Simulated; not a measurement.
**CH4S (triplet): inputs that go wrong at distance C1–H5 along a hydrogen transfer = 1.396 Å**

2 inputs are run for CH4S (triplet) as typed; the log has to tell whether the result can be used and what must change.

Computed with an electronic-structure code, Gaussian basis. Level: the settings change from run to run.

### 1 The geometry

The geometry derives from fragments relaxed apart (PBE0/def2-TZVP) and kept rigid, so it is no stationary point. A hydrogen atom is moved between rigid fragments.

6 atoms, charge 0, spin multiplicity 3.

Atoms are counted from 1 here; the program's logs count them from 0.

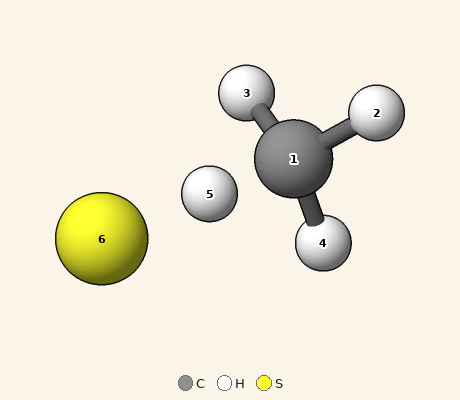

The structure; carbon grey, hydrogen white, sulfur yellow; atoms are numbered from 1 in the order of the file.

### 2 Attempt 1

Contents of in.yaml:

```yaml
crystal:
  periodic: [false, false, false]
  atoms:
    - {symbol: C, position_ang: [-2.129313, 0.000000, 0.000000]}
    - {symbol: H, position_ang: [-2.492519, 1.027301, 0.000000]}
    - {symbol: H, position_ang: [-2.492519, -0.513650, 0.889668]}
    - {symbol: H, position_ang: [-2.492519, -0.513650, -0.889669]}
    - {symbol: H, position_ang: [-0.733313, 0.000000, 0.000000]}
    - {symbol: S, position_ang: [1.055687, 0.000000, 0.000000]}
basis:
  gaussian: {orbitals: "6-31G*", point_charges: [{charge: -1.00, position_ang: [5.117, 0.270, -0.998]}]}
magnetization: {spin_polarized: false, initial_magnetization: 2}
correlation: {active_space: {window: {electrons: 2, orbitals: 1}}}
```

Run with:

```sh
dft run in.yaml --threads 1 --pin off --events-out ev --progress --plain --max-ram 2393MiB
```

Log:

```text
Functional definition: HF
  name "HF"
  cite "Fock, Z. Phys. 61, 126 (1930) doi:10.1007/BF01340294"
  parent pbe
  exchange = exact_x
  correlation = 0
436 factors; integrals over basis functions are off by at most 9.4e-4 eV
mean field evaluation 1: about -11906.8273 eV, gradient 1.5e1 eV
mean field evaluation 2: about -11906.8405 eV, gradient 1.5e1 eV
mean field evaluation 4: about -11907.8074 eV, gradient 2.6e0 eV
mean field evaluation 8: about -11907.8829 eV, gradient 2.8e-1 eV
mean field evaluation 16: about -11907.8852 eV, gradient 1.1e-3 eV
mean field evaluation 32: about -11907.8852 eV, gradient 1.2e-1 eV
mean field evaluation 64: about -11907.5370 eV, gradient 1.1e0 eV
mean field evaluation 96: about -11907.8779 eV, gradient 7.9e-3 eV
mean field -11907.88523486 eV, -437.6067109267 hartree, gradient 2.4e-6 eV, S^2 2.000000; 8 other end points of the search recorded, 0 dependent functions left out
reference -11907.88523486 eV, -437.6067109267 hartree; 14, 12 occupied and 28, 30 virtual orbitals, 436 factors
Error: 2 electrons in 1 orbitals form no window around the highest filled level of the reference
```

Run time: 0.72 s. Hardware: 1 thread of Arm Neoverse V2, shared host.

Diagnosis: The run stopped with an error. The active window can't be built from these electrons and orbitals. Fix: choose counts that fit the spin, the electrons and the basis.

### 3 Attempt 2

Contents of in.yaml:

```yaml
crystal:
  periodic: [false, false, false]
  atoms:
    - {symbol: C, position_ang: [-2.129313, 0.000000, 0.000000]}
    - {symbol: H, position_ang: [-2.492519, 1.027301, 0.000000]}
    - {symbol: H, position_ang: [-2.492519, -0.513650, 0.889668]}
    - {symbol: H, position_ang: [-2.492519, -0.513650, -0.889669]}
    - {symbol: H, position_ang: [-0.733313, 0.000000, 0.000000]}
    - {symbol: S, position_ang: [1.055687, 0.000000, 0.000000]}
basis:
  gaussian: {orbitals: STO-3G}
magnetization: {spin_polarized: false, initial_magnetization: 2}
correlation: {method: mp2, frozen_orbitals: {C: 0}}
```

Same command.

Log:

```text
Functional definition: HF
  name "HF"
  cite "Fock, Z. Phys. 61, 126 (1930) doi:10.1007/BF01340294"
  parent pbe
  exchange = exact_x
  correlation = 0
Error: "frozen_orbitals" has no count for H
```

Run time: 0.03 s. Hardware: 1 thread of Arm Neoverse V2, shared host.

Diagnosis: The run was refused. The frozen-orbital counts are incomplete or too large. Fix: leave frozen_orbitals out, or give each element a count that its core has.

### 4 Summary

| attempt | level | ended | cause | time |
| --- | --- | --- | --- | --- |
| 1 | CASSCF(2,1)/6-31G* | stopped by an error | the active window can't be built from these electrons and orbitals | 0.72 s |
| 2 | MP2 on ROHF/STO-3G | refused | the frozen-orbital counts are incomplete or too large | 0.03 s |

1 stopped by an error, 1 refused.
